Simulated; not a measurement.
# Bands by layer and vacuum level of the (100) face of wurtzite AlN (8-atom slab), part 3 of 3

How far below the vacuum do the levels of the (100) face of wurtzite AlN (8-atom slab) lie, and where along the normal do they sit?

DFT, PBEsol, plane-wave PAW, scalar-relativistic; PAW set soft_1.

So far, gap on the k-mesh (eV): step 2 (relaxation) 2.61.

### 3. Layer-resolved bands, DOS and potential (continued)

Shapes are the site's partial DOS without matrix elements, which overweights lines from ligand s bands. Intensity against emission energy less the core level's binding energy, zero at the valence-band maximum; read off at these points; 7 of 9 lines; values in % of the unpolarised maximum:

```
emission energy less the core level's binding energy (eV)  Al K-beta  Al K-beta, E along x  Al K-beta, E along y  Al K-beta, E along z  Al L2,3    N K  N K, E along x
                                                    -16.0       14.1                  17.3                  15.9                  9.02     8.69  0.194           0.195
                                                    -15.0       35.3                  43.4                  39.9                  22.5     27.3  0.345           0.326
                                                    -14.0       68.3                  88.3                  78.0                  38.5     40.6  0.575           0.522
                                                    -13.5       78.8                   103                  92.4                  40.8     39.3  0.688           0.561
                                                    -13.0       85.2                   112                   105                  39.4     37.3  0.845           0.586
                                                    -12.7       86.8                   115                   108                  37.4     36.0  0.930           0.614
                                                    -12.6       86.4                   115                   108                  36.4     35.1  0.945           0.622
                                                    -12.0       68.1                  95.1                  82.7                  26.5     23.3  0.822           0.600
                                                    -11.0       24.5                  34.1                  29.1                  10.3     6.66  0.507           0.505
                                                    -10.0       11.0                  14.5                  12.9                  5.53     3.17  0.546           0.620
                                                     -9.0       7.33                  9.04                  8.45                  4.50     2.36  0.753           0.896
                                                     -8.0       6.87                  7.72                  7.79                  5.09     2.55   1.22            1.50
                                                     -7.0       10.1                  10.2                  11.7                  8.29     4.72   2.67            3.43
                                                     -6.0       31.2                  30.0                  38.6                  24.9     29.6   13.5            19.0
                                                     -5.0       80.1                  71.6                  83.3                  85.4     98.3   45.5            55.0
                                                     -4.6       85.5                  72.2                  82.9                   101     94.4   48.4            56.5
                                                     -4.0       77.6                  64.0                  77.4                  91.5     68.5   43.0            49.7
                                                     -3.0       91.8                  93.6                  75.8                   106     46.1   55.9            64.4
                                                     -2.2       95.3                   106                  80.9                  98.6     35.3   69.4            88.6
                                                     -2.0       96.3                   106                  84.3                  99.1     33.7   75.3            91.6
                                                     -1.5       99.9                   100                  89.3                   110     29.4   95.4            98.2
                                                     -1.0       90.9                  81.2                  76.6                   115     20.2   97.0            93.5
                                                     -0.5       76.6                  52.9                  55.6                   121     10.8   92.1            61.1
                                                      0.0       50.3                  28.1                  34.0                  88.8     5.85   68.6            24.1
                                                      1.0       8.41                  6.27                  6.55                  12.4    0.844   3.69            2.35
```

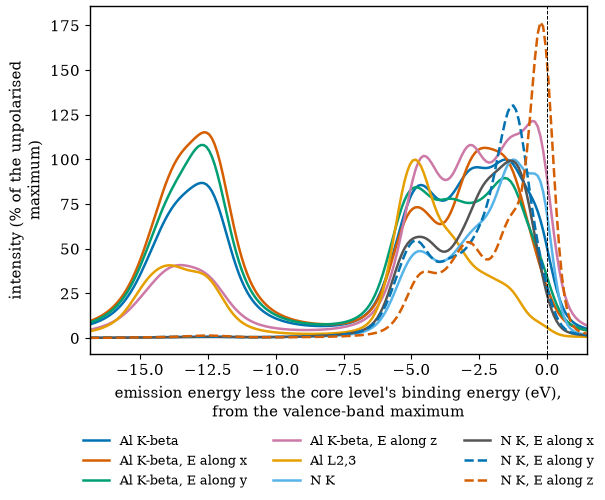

Intensity, plotted against emission energy less the core level's binding energy.

Sums over each group's atoms; left-over states aren't shared out by site. Site centres, by row:

```
       group  element  shell  occupied states  centre of occupied part (eV)  centre up to the window's top (eV)
     layer 1       Al     3s           0.5744                         -7.17                              -1.777
     layer 1       Al     3p             1.27                        -6.731                             -0.1439
     layer 1        N     2s            1.417                         -11.5                              -9.368
     layer 1        N     2p            4.608                        -1.705                              -1.158
     layer 2       Al     3s           0.5508                        -7.367                              -5.506
     layer 2       Al     3p            1.388                        -6.899                              -2.462
     layer 2        N     2s            1.407                        -12.62                              -9.464
     layer 2        N     2p             4.62                        -2.995                              -2.465
     layer 3       Al     3s           0.5508                        -7.367                              -5.506
     layer 3       Al     3p            1.388                        -6.899                              -2.462
     layer 3        N     2s            1.407                        -12.62                              -9.464
     layer 3        N     2p             4.62                        -2.995                              -2.465
other layers       Al     3s           0.5744                         -7.17                              -1.777
other layers       Al     3p             1.27                        -6.731                             -0.1439
other layers        N     2s            1.417                         -11.5                              -9.368
other layers        N     2p            4.608                        -1.705                              -1.158
```

Shapes are the site's partial DOS without matrix elements, which overweights lines from ligand s bands. Emission peaks, by row:

```
                line  energy (eV)  height (%)
           Al K-beta       -12.72       86.89
           Al K-beta       -4.675        85.7
           Al K-beta       -2.575       95.62
           Al K-beta       -1.525         100
Al K-beta, E along x       -12.62       115.2
Al K-beta, E along x       -4.775       73.32
Al K-beta, E along x       -2.325       106.5
Al K-beta, E along y       -12.72       108.2
Al K-beta, E along y       -4.825       84.47
Al K-beta, E along y       -3.575       78.03
Al K-beta, E along y       -1.575       89.58
Al K-beta, E along z       -13.52       40.85
Al K-beta, E along z       -4.525         102
Al K-beta, E along z       -2.825       108.2
Al K-beta, E along z      -0.5247       121.7
             Al L2,3       -13.92       40.73
             Al L2,3       -4.875         100
                 N K       -4.675       48.73
                 N K       -1.225         100
      N K, E along x       -4.675        56.7
      N K, E along x       -1.325       99.35
      N K, E along y       -4.825       54.64
      N K, E along y       -1.275       130.4
      N K, E along z       -4.475        37.3
      N K, E along z       -2.925       53.77
      N K, E along z      -0.2247       177.4
```

Recipe: projected DOS times atomic cross section and asymmetry factor (linear light, 0° from the polarisation), occupied states only, Fermi edge at 77 K, a Lorentzian width of 0.2 eV growing by 0.08 eV per eV of binding energy, and a resolution of 0.45 eV. Each atom is damped by exp[−depth/(λ cos θ)], θ = 30° from the normal, λ from the universal curve. Curves are cut 10 eV under the photon energy, above any shell that the free atom's threshold puts out of reach, or at the lower edge of the window: 11.2 eV at 21.2 eV, 16.9 eV at 40.8 eV, 16.9 eV at 1486.7 eV and 16.9 eV at 9251.7 eV. Matrix elements of the solid and inelastic losses aren't modelled, nor non-dipole terms, which matter above 3 keV.

Share of each shell in the spectrum's area (%), by photon energy:

```
shell  21.2 eV  40.8 eV  1486.7 eV  9251.7 eV
Al 3s      0.6      1.4       17.8       30.1
Al 3p      0.1      1.5        3.1        0.6
 N 2s      0.0     12.4       73.6       68.7
 N 2p     99.3     84.6        5.6        0.6
```

Regions along c: top from 9.4 to 14.1 Å, middle from 7.6 to 9.0 Å. The top region's edge passes close to a layer, so the weights are only a guide.

States with weight above 0.08 nearest the zero at X of the zone, within the window kept, -5.9 to 6.5 eV (levels that the program groups as degenerate share a row):

```
E (eV)  weight, total  weight, top  weight, middle
 -4.04           1.00         0.16            0.34
 -3.86           1.00         0.41            0.09
 -2.90           1.00         0.28            0.38
 -2.41           1.00         0.42            0.08
 -2.21           1.00         0.21            0.19
 -2.02           1.00         0.46            0.02
 -1.15           1.00         0.30            0.34
 -0.53           1.00         0.38            0.11
 -0.15           1.00         0.40            0.08
  4.24           1.00         0.34            0.23
```

States with weight above 0.08 nearest the zero at Γ of the zone, within the window kept, -5.9 to 6.5 eV (levels that the program groups as degenerate share a row):

```
E (eV)  weight, total  weight, top  weight, middle
 -2.90           1.00         0.24            0.44
 -2.42           1.00         0.21            0.23
 -1.76           1.00         0.21            0.20
 -1.35           1.00         0.39            0.10
 -0.74           1.00         0.44            0.04
 -0.73           1.00         0.39            0.10
 -0.58           1.00         0.31            0.15
 -0.45           1.00         0.42            0.04
 -0.09           1.00         0.35            0.16
  2.61           1.00         0.40            0.13
```

States with weight above 0.08 nearest the zero at Y of the zone, within the window kept, -5.9 to 6.5 eV (levels that the program groups as degenerate share a row):

```
E (eV)  weight, total  weight, top  weight, middle
 -4.69           2.00         0.48            0.73
 -3.35           2.00         0.61            0.41
 -1.99           2.00         0.37            0.48
 -1.76           2.00         0.67            0.31
 -0.78           2.00         0.91            0.04
 -0.38           2.00         0.78            0.23
  3.81           2.00         0.88            0.15
  5.83           2.00         0.38            0.91
  6.41           2.00         0.80            0.15
```

States with weight above 0.08 nearest the zero at S of the zone, within the window kept, -5.9 to 6.5 eV (levels that the program groups as degenerate share a row):

```
E (eV)  weight, total  weight, top  weight, middle
 -5.70           2.00         0.46            0.51
 -5.30           2.00         0.65            0.36
 -2.16           2.00         0.61            0.67
 -1.55           2.00         0.47            0.48
 -1.42           2.00         0.81            0.19
 -0.18           2.00         0.76            0.19
  4.33           2.00         0.71            0.45
  6.00           2.00         0.74            0.27
  6.39           2.00         0.63            0.46
```

The largest force component on a free atom is 0.011 eV/Å, so the atoms are at rest for these settings too.

### 4. Outcome

| Property | Result |
| --- | --- |
| ionisation potential | 5.77 eV |
| electron affinity (Kohn–Sham) | 3.18 eV |

In words: The valence top of the (100) face of wurtzite AlN (8-atom slab) lies 5.77 eV below the vacuum and the lowest empty level 3.18 eV. The gap on the path is indirect, from a point between X and Γ to Γ. These regions are too coarse for a count of the upper face's surface states. At 21.2 eV the valence spectrum has its highest listed peaks within 10.8 eV at 0.3 eV (N 2p), 1.3 eV (N 2p) and 4.7 eV (N 2p). At 1486.7 eV the valence spectrum has its highest listed peaks within 13 eV at 4.8 eV (Al 3s) and 12.5 eV (N 2s). The shell named is the one with most of the intensity, cross sections included, not always the one with most states there. Where the k-mesh misses a band edge that the path finds, ionisation potential and affinity are moved to the path's edges (step: bands). The slab's own atoms span 3.5 Å, so bulk bands appear as a few quantum-well levels, and states of the two faces can mix. The affinity uses the Kohn–Sham gap, which is too small, so the true affinity is lower and the true ionisation potential usually higher.

Measured cost of the runs behind these results (PBEsol, AlN, 8 atoms, cutoff 420 eV), all on 4 threads of Intel Xeon at 2.50GHz (Skylake/Cascade Lake), shared host:

| run | k-mesh | wall time |
| --- | --- | --- |
| relaxation of atoms | 8×4×1 | 24 s |
| SCF, states at listed k-points and DOS | 8×6×1 | 20 s |

[Logs are printed without paths, hosts, clocks, repeated set-up lines and the standing remarks that a program may print on its own settings, such as how far it seeks lower states.]

[Hosts, paths, dates, database ids (printed as entryN), source tags and the programs' standing remarks are cut or masked in the printed files.]

[Maps of the electrostatic potential energy from the program leave out the sawtooth potential of an applied field or a dipole correction, so their vacuum need not be flat; work functions include it.]
